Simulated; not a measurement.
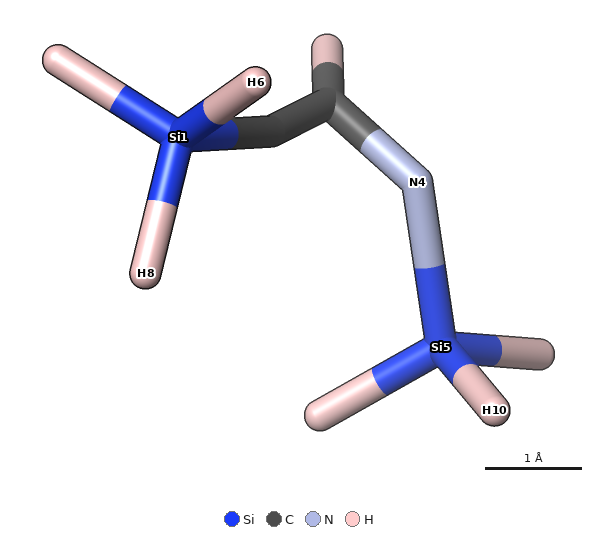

The structure as given in the input (stick view, seen at a tilt; atoms are numbered from 1 in the order of the input).

Run report: C2H7NSi2, geometry relaxation

The run: geometry relaxation of C2H7NSi2. Method and program: RKS PBE0-D4/def2-TZVP.

The geometry: PBE-D4/def2-SVP start. Figures and captions count atoms from 1; the log counts them from 0 in places.

**Log**
```
Functional definition: PBE0
  name "PBE0"
  cite "Adamo & Barone, J. Chem. Phys. 110, 6158 (1999) doi:10.1063/1.478522"
  cite "Perdew, Burke & Ernzerhof, Phys. Rev. Lett. 77, 3865 (1996) doi:10.1103/PhysRevLett.77.3865"
  parent pbe
  parameter a = 0.25
  parameter kappa = 0.804
  parameter beta = 0.06672455060314922
  exchange = (1 - a)*pbe_x(kappa = kappa, mu = beta*pi^2/3) + a*exact_x
  correlation = pbe_c(beta = beta)
1359 factors; their error is unknown
mean field evaluation 1: about -19414.8844 eV, gradient 4.9e1 eV
mean field evaluation 2: about -19402.9821 eV, gradient 8.4e1 eV
mean field evaluation 4: about -19420.1541 eV, gradient 1.1e1 eV
mean field evaluation 8: about -19420.4128 eV, gradient 1.2e-1 eV
mean field evaluation 16: about -19420.4821 eV, gradient 3.8e-4 eV
mean field -19420.48212538 eV, -713.6895544323 hartree, gradient 4.9e-5 eV, S^2 0.000000; 0 other end points of the search recorded, 0 dependent functions left out
the calculation of the forces begins
reference -19420.48216447 eV, -713.6895558686 hartree; 27, 27 occupied and 182, 182 virtual orbitals, 1359 factors
relax step   1: F+E_penalty+E_count = -19420.72462387 eV  Δ(F+E_penalty+E_count) = +0.000e0 eV  max|allowed force component| = 1.372e0 eV/Å  Δτ_max = 0.0000 Å  (31 SCF iters, accepted)
these checks for a lower state are left out or cut short: starts, cluster_reference, orbital_swaps, neighbouring_geometries, increment
1359 factors; their error is unknown
mean field -19420.54342758 eV, -713.6918072465 hartree, gradient 2.3e-5 eV, S^2 0.000000; 0 other end points of the search recorded, 0 dependent functions left out
[... from here on the field's lines of each further geometry are left out, up to the last ...]
relax step   2: F+E_penalty+E_count = -19420.78831541 eV  Δ(F+E_penalty+E_count) = -6.369e-2 eV  max|allowed force component| = 4.446e-1 eV/Å  Δτ_max = 0.0446 Å  (34 SCF iters, accepted)
relax step   3: F+E_penalty+E_count = -19420.79926712 eV  Δ(F+E_penalty+E_count) = -1.095e-2 eV  max|allowed force component| = 2.068e-1 eV/Å  Δτ_max = 0.0389 Å  (34 SCF iters, accepted)
relax step   4: F+E_penalty+E_count = -19420.79654876 eV  Δ(F+E_penalty+E_count) = +2.718e-3 eV  max|allowed force component| = 3.368e-1 eV/Å  Δτ_max = 0.0231 Å  (34 SCF iters, rejected (line search))
relax step   5: F+E_penalty+E_count = -19420.80301593 eV  Δ(F+E_penalty+E_count) = -3.749e-3 eV  max|allowed force component| = 9.570e-2 eV/Å  Δτ_max = 0.0113 Å  (33 SCF iters, accepted)
relax step   6: F+E_penalty+E_count = -19420.80372796 eV  Δ(F+E_penalty+E_count) = -7.120e-4 eV  max|allowed force component| = 1.259e-1 eV/Å  Δτ_max = 0.0447 Å  (32 SCF iters, accepted)
relax step   7: F+E_penalty+E_count = -19420.80514357 eV  Δ(F+E_penalty+E_count) = -1.416e-3 eV  max|allowed force component| = 1.091e-1 eV/Å  Δτ_max = 0.0251 Å  (34 SCF iters, accepted)
relax step   8: F+E_penalty+E_count = -19420.80488818 eV  Δ(F+E_penalty+E_count) = +2.554e-4 eV  max|allowed force component| = 6.725e-2 eV/Å  Δτ_max = 0.0353 Å  (33 SCF iters, rejected (line search))
relax step   9: F+E_penalty+E_count = -19420.80587175 eV  Δ(F+E_penalty+E_count) = -7.282e-4 eV  max|allowed force component| = 2.529e-2 eV/Å  Δτ_max = 0.0175 Å  (34 SCF iters, accepted)
relax step  10: F+E_penalty+E_count = -19420.80594203 eV  Δ(F+E_penalty+E_count) = -7.028e-5 eV  max|allowed force component| = 4.927e-2 eV/Å  Δτ_max = 0.0057 Å  (35 SCF iters, accepted)
relax step  11: F+E_penalty+E_count = -19420.80593283 eV  Δ(F+E_penalty+E_count) = +9.201e-6 eV  max|allowed force component| = 3.304e-2 eV/Å  Δτ_max = 0.0029 Å  (35 SCF iters, rejected (line search))
the calculation of the forces begins
reference -19420.55903723 eV, -713.6923808905 hartree; 27, 27 occupied and 182, 182 virtual orbitals, 1359 factors
relax step  12: F+E_penalty+E_count = -19420.80596151 eV  Δ(F+E_penalty+E_count) = -1.949e-5 eV  max|allowed force component| = 3.647e-3 eV/Å  Δτ_max = 0.0014 Å  (35 SCF iters, accepted)
```

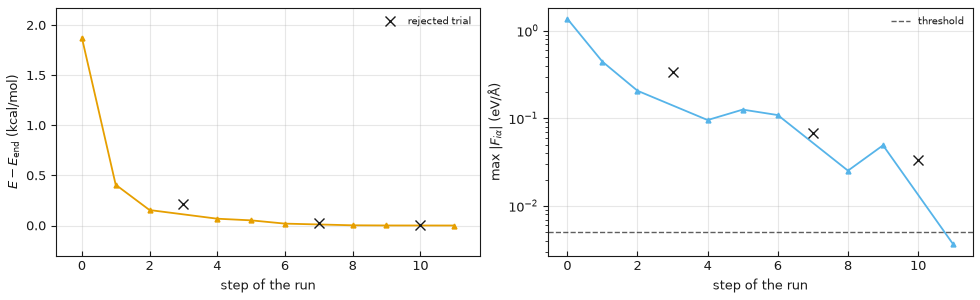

Progress of the relaxation, step by step (the first geometry is step 0 here and step 1 in the log).

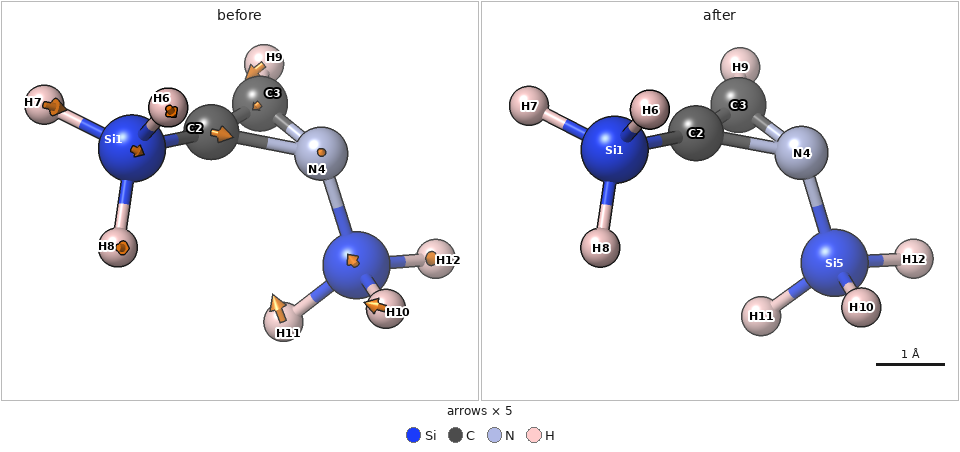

Before (left) and after (right) the relaxation, at one scale (ball-and-stick view, seen at a tilt). The orange arrows give the displacements, magnified 5 times. The atom that moves furthest after the best rigid fit is H11 (0.092 Å). Largest moves by element: H 0.092 Å, C 0.075 Å, Si 0.050 Å, N 0.022 Å. Among the contacts that change: C2–N4 1.679 → 1.611 Å, N4–Si5 1.779 → 1.748 Å, C2–C3 1.310 → 1.282 Å, C3–H9 1.100 → 1.079 Å. Among the angles that change: C2–C3–N4 76.3° → 72.9°, Si1–C2–C3 167.9° → 164.7°, C3–C2–N4 54.5° → 57.5°. Over 11 geometry steps the energy falls by 1.88 kcal/mol. The largest force component goes from 1.4 to 0.0036 eV/Å. The line search rejected the trial steps at points 3, 7, 10 (counted from 0) and went back. (Atoms are counted from 1 in the order of the input.)

```
1359 factors; their error is unknown
mean field -19420.55899848 eV, -713.6923794663 hartree, gradient 2.0e-5 eV, S^2 0.000000; 1 other end points of the search recorded, 0 dependent functions left out
the calculation of the forces begins
reference -19420.55903723 eV, -713.6923808905 hartree; 27, 27 occupied and 182, 182 virtual orbitals, 1359 factors
Total energy: -19420.80600027 eV, -713.7014566147 hartree
Atom 0 at    -2.130845     0.149840     0.483438 Å, force     0.000145    -0.000026    -0.000936 eV/Å
Atom 1 at    -0.357701    -0.095767     0.825479 Å, force     0.001949     0.000220    -0.000174 eV/Å
Atom 2 at     0.787956    -0.218283     1.388538 Å, force    -0.000347     0.000616    -0.000550 eV/Å
Atom 3 at     0.880833    -0.840505     0.113568 Å, force    -0.002389    -0.000719     0.003648 eV/Å
Atom 4 at     1.648733    -0.058107    -1.247916 Å, force     0.000985     0.001266    -0.001070 eV/Å
Atom 5 at    -2.777782    -1.164354     0.238660 Å, force     0.000172     0.000099     0.000317 eV/Å
Atom 6 at    -2.740035     0.820287     1.658354 Å, force     0.000617    -0.000221    -0.000111 eV/Å
Atom 7 at    -2.285860     0.994955    -0.727325 Å, force    -0.000130    -0.000351    -0.000053 eV/Å
Atom 8 at     1.435703    -0.080771     2.239919 Å, force    -0.000180    -0.000966    -0.001517 eV/Å
Atom 9 at     1.032309    -0.592356    -2.487619 Å, force    -0.000121     0.000168    -0.000055 eV/Å
Atom 10 at     1.486827     1.427711    -1.220335 Å, force    -0.000406    -0.000059     0.000199 eV/Å
Atom 11 at     3.097059    -0.397850    -1.230559 Å, force    -0.000295    -0.000028     0.000302 eV/Å
Dipole moment:    -0.029411     0.193501     0.265487 e Å
```

**Trajectory as extended XYZ (Å, eV, eV/Å), 9 of the 12 frames kept, from step=1 to step=12**
```
12
Properties=species:S:1:pos:R:3:forces:R:3 step=1 energy=-19420.72462
Si   -2.1706    0.1564    0.5072   -0.0771   0.0071  -0.0367
C    -0.3876   -0.0482    0.8743    1.3723  -0.3642   0.3383
C     0.7981   -0.2474    1.3937   -0.9022   0.2679  -0.3553
N     0.8934   -0.8224    0.1134   -0.0493   0.4674  -0.1968
Si    1.6869   -0.0460   -1.2773   -0.1648  -0.1142   0.3497
H    -2.8185   -1.1804    0.2617    0.1875   0.2943   0.0687
H    -2.8195    0.8364    1.6801    0.1721  -0.1533  -0.2487
H    -2.3393    0.9976   -0.7277    0.0654  -0.1794   0.2792
H     1.4715   -0.1440    2.2574   -0.4244  -0.0583  -0.5067
H     1.0858   -0.6217   -2.5256    0.1023   0.1125   0.2763
H     1.5264    1.4601   -1.2974    0.0205  -0.3608   0.0381
H     3.1506   -0.3956   -1.2256   -0.3023   0.0810  -0.0063
12
Properties=species:S:1:pos:R:3:forces:R:3 step=2 energy=-19420.78832
Si   -2.1522    0.1573    0.4967    0.0392   0.0050   0.0158
C    -0.3784   -0.0499    0.8622    0.4446  -0.1846  -0.0554
C     0.7897   -0.2396    1.3778   -0.1825   0.1279   0.0734
N     0.8849   -0.8282    0.1086   -0.0716   0.2388  -0.2112
Si    1.6695   -0.0484   -1.2644   -0.1590  -0.1528   0.2700
H    -2.7804   -1.1727    0.2581    0.0417   0.0779   0.0083
H    -2.7837    0.8280    1.6657    0.0268  -0.0342  -0.0662
H    -2.3094    0.9954   -0.7237    0.0005  -0.0471   0.0652
H     1.4499   -0.1329    2.2329   -0.1137  -0.0156  -0.1404
H     1.0652   -0.6165   -2.4983    0.0388   0.0402   0.0430
H     1.5009    1.4404   -1.2665    0.0009  -0.0840   0.0161
H     3.1213   -0.3883   -1.2148   -0.0658   0.0285  -0.0186
12
Properties=species:S:1:pos:R:3:forces:R:3 step=4 energy=-19420.79655 accepted=F
Si   -2.1360    0.1562    0.4874   -0.0444   0.0181   0.0180
C    -0.3669   -0.0581    0.8507   -0.0154  -0.0850  -0.2040
C     0.7841   -0.2195    1.3873    0.2082  -0.1735  -0.3264
N     0.8804   -0.8329    0.1133   -0.2496   0.1334   0.1460
Si    1.6499   -0.0575   -1.2504   -0.0173  -0.0233   0.0913
H    -2.7591   -1.1687    0.2438    0.0017  -0.0185  -0.0015
H    -2.7690    0.8210    1.6526   -0.0077   0.0071   0.0079
H    -2.2971    0.9926   -0.7270    0.0093   0.0125  -0.0152
H     1.4603   -0.1166    2.2106    0.1066   0.0968   0.3368
H     1.0457   -0.6006   -2.4900   -0.0149  -0.0066  -0.0249
H     1.4883    1.4256   -1.2285   -0.0104   0.0420  -0.0104
H     3.0967   -0.3967   -1.2156    0.0338  -0.0028  -0.0176
12
Properties=species:S:1:pos:R:3:forces:R:3 step=5 energy=-19420.80302
Si   -2.1326    0.1585    0.4869   -0.0235   0.0097   0.0182
C    -0.3631   -0.0609    0.8483    0.0570  -0.0530  -0.0957
C     0.7913   -0.2273    1.3828    0.0513   0.0031   0.0626
N     0.8756   -0.8329    0.1120   -0.0947  -0.0024  -0.0163
Si    1.6473   -0.0583   -1.2487    0.0037   0.0065  -0.0178
H    -2.7556   -1.1673    0.2439   -0.0040  -0.0055  -0.0056
H    -2.7667    0.8248    1.6512    0.0017   0.0018   0.0015
H    -2.2896    0.9959   -0.7282    0.0020   0.0031  -0.0083
H     1.4526   -0.1194    2.2270    0.0103   0.0275   0.0625
H     1.0464   -0.6067   -2.4888   -0.0061  -0.0038  -0.0071
H     1.4733    1.4251   -1.2336   -0.0016   0.0141   0.0035
H     3.0983   -0.3867   -1.2186    0.0040  -0.0009   0.0024
12
Properties=species:S:1:pos:R:3:forces:R:3 step=7 energy=-19420.80514
Si   -2.1298    0.1462    0.4800   -0.0487   0.0434   0.0173
C    -0.3563   -0.0928    0.8167    0.0550  -0.0429  -0.0104
C     0.7846   -0.2144    1.3901    0.0092  -0.0204  -0.0728
N     0.8870   -0.8374    0.1132   -0.0361   0.0085   0.1091
Si    1.6534   -0.0599   -1.2497    0.0021   0.0313   0.0061
H    -2.7864   -1.1631    0.2334    0.0227  -0.0051   0.0048
H    -2.7226    0.8134    1.6648   -0.0212  -0.0034   0.0046
H    -2.3005    1.0012   -0.7215    0.0137  -0.0054  -0.0101
H     1.4248   -0.0785    2.2483   -0.0120  -0.0044  -0.0274
H     1.0334   -0.5975   -2.4859    0.0042  -0.0006  -0.0055
H     1.4877    1.4257   -1.2228    0.0065   0.0000  -0.0098
H     3.1017   -0.3981   -1.2325    0.0047  -0.0010  -0.0058
12
Properties=species:S:1:pos:R:3:forces:R:3 step=8 energy=-19420.80489 accepted=F
Si   -2.1293    0.1446    0.4813   -0.0351  -0.0204   0.0169
C    -0.3628   -0.1218    0.8358    0.0452   0.0673  -0.0409
C     0.7900   -0.2108    1.3902   -0.0251  -0.0539   0.0405
N     0.8853   -0.8403    0.1185    0.0101  -0.0115  -0.0037
Si    1.6452   -0.0570   -1.2468    0.0028   0.0058  -0.0083
H    -2.7877   -1.1618    0.2259   -0.0053   0.0033  -0.0024
H    -2.7387    0.8142    1.6566   -0.0013  -0.0007  -0.0025
H    -2.2706    0.9980   -0.7258    0.0129  -0.0036   0.0013
H     1.4391   -0.0591    2.2378    0.0077   0.0170  -0.0022
H     1.0195   -0.5861   -2.4840   -0.0038   0.0011  -0.0014
H     1.4961    1.4306   -1.2182   -0.0069  -0.0048   0.0007
H     3.0913   -0.4058   -1.2372   -0.0012   0.0004   0.0021
12
Properties=species:S:1:pos:R:3:forces:R:3 step=9 energy=-19420.80587
Si   -2.1303    0.1493    0.4826   -0.0080   0.0070  -0.0010
C    -0.3577   -0.0957    0.8244    0.0036  -0.0029   0.0113
C     0.7871   -0.2168    1.3895   -0.0018   0.0052   0.0029
N     0.8817   -0.8384    0.1151    0.0038  -0.0253  -0.0018
Si    1.6488   -0.0587   -1.2470    0.0046   0.0093  -0.0225
H    -2.7798   -1.1628    0.2330    0.0047  -0.0023   0.0029
H    -2.7365    0.8153    1.6617   -0.0050   0.0024  -0.0067
H    -2.2841    0.9976   -0.7262   -0.0046   0.0024   0.0041
H     1.4346   -0.0790    2.2408    0.0004   0.0018   0.0069
H     1.0311   -0.5949   -2.4851   -0.0004  -0.0018  -0.0025
H     1.4850    1.4269   -1.2228    0.0034   0.0029   0.0023
H     3.0973   -0.3981   -1.2319   -0.0008   0.0013   0.0042
12
Properties=species:S:1:pos:R:3:forces:R:3 step=11 energy=-19420.80593 accepted=F
Si   -2.1310    0.1496    0.4831    0.0123  -0.0006   0.0047
C    -0.3573   -0.0955    0.8250   -0.0225   0.0000  -0.0081
C     0.7882   -0.2192    1.3878    0.0042   0.0164   0.0330
N     0.8807   -0.8409    0.1133    0.0119  -0.0074  -0.0198
Si    1.6492   -0.0578   -1.2480   -0.0043  -0.0032   0.0056
H    -2.7793   -1.1644    0.2406    0.0018  -0.0008   0.0008
H    -2.7379    0.8217    1.6581   -0.0027   0.0010  -0.0006
H    -2.2868    0.9929   -0.7288    0.0001   0.0013  -0.0005
H     1.4347   -0.0806    2.2404   -0.0019  -0.0074  -0.0148
H     1.0326   -0.5911   -2.4880    0.0005   0.0004   0.0005
H     1.4866    1.4280   -1.2186    0.0016  -0.0012  -0.0009
H     3.0975   -0.3980   -1.2308   -0.0010   0.0015   0.0001
12
Properties=species:S:1:pos:R:3:forces:R:3 step=12 energy=-19420.80596
Si   -2.1308    0.1498    0.4834    0.0001   0.0000  -0.0009
C    -0.3577   -0.0958    0.8255    0.0019   0.0002  -0.0002
C     0.7880   -0.2183    1.3885   -0.0003   0.0006  -0.0006
N     0.8808   -0.8405    0.1136   -0.0024  -0.0007   0.0036
Si    1.6487   -0.0581   -1.2479    0.0010   0.0013  -0.0011
H    -2.7778   -1.1644    0.2387    0.0002   0.0001   0.0003
H    -2.7400    0.8203    1.6584    0.0006  -0.0002  -0.0001
H    -2.2859    0.9950   -0.7273   -0.0001  -0.0004  -0.0001
H     1.4357   -0.0808    2.2399   -0.0002  -0.0010  -0.0015
H     1.0323   -0.5924   -2.4876   -0.0001   0.0002  -0.0001
H     1.4868    1.4277   -1.2203   -0.0004  -0.0001   0.0002
H     3.0971   -0.3978   -1.2306   -0.0003   0.0000   0.0003
```

The run was set up as follows.

**The input**
```yaml
crystal:
  periodic: [false, false, false]
  atoms:
    - {symbol: Si, position_ang: [-2.170553, 0.156400, 0.507208]}
    - {symbol: C, position_ang: [-0.387646, -0.048155, 0.874343]}
    - {symbol: C, position_ang: [0.798144, -0.247393, 1.393705]}
    - {symbol: N, position_ang: [0.893416, -0.822363, 0.113360]}
    - {symbol: Si, position_ang: [1.686864, -0.046045, -1.277270]}
    - {symbol: H, position_ang: [-2.818504, -1.180418, 0.261660]}
    - {symbol: H, position_ang: [-2.819522, 0.836394, 1.680096]}
    - {symbol: H, position_ang: [-2.339315, 0.997551, -0.727690]}
    - {symbol: H, position_ang: [1.471454, -0.143987, 2.257350]}
    - {symbol: H, position_ang: [1.085846, -0.621728, -2.525558]}
    - {symbol: H, position_ang: [1.526385, 1.460121, -1.297388]}
    - {symbol: H, position_ang: [3.150631, -0.395577, -1.225614]}
basis:
  gaussian: {orbitals: def2-TZVP}
hamiltonian: {xc: pbe0, dispersion: d4}
relax: {f_tol: 0.005, max_steps: 150}
```

Run as:
```bash
dft run in.yaml --threads 4 --pin off --events-out ev --progress --plain --max-ram 10444MiB
```

**Summary**

```json
{"quantity": "outcome", "value": "converged"}
{"quantity": "total energy", "value": "−19420.8060 eV"}
{"quantity": "mean-field energy", "value": "−19420.5590 eV"}
{"quantity": "dispersion energy", "value": "−0.2470 eV"}
{"quantity": "SCF solution under orbital rotations", "value": "stable"}
{"quantity": "largest force (length of the vector) at the end", "value": "0.004 eV/Å"}
{"quantity": "dipole moment", "value": "1.58 D"}
{"quantity": "hardware", "value": "4 threads of Arm Neoverse V2, 23 GiB of memory available, shared host"}
{"quantity": "wall time", "value": "45 s (CPU time 2.8 min)"}
{"quantity": "peak memory", "value": "0.58 GiB"}
```
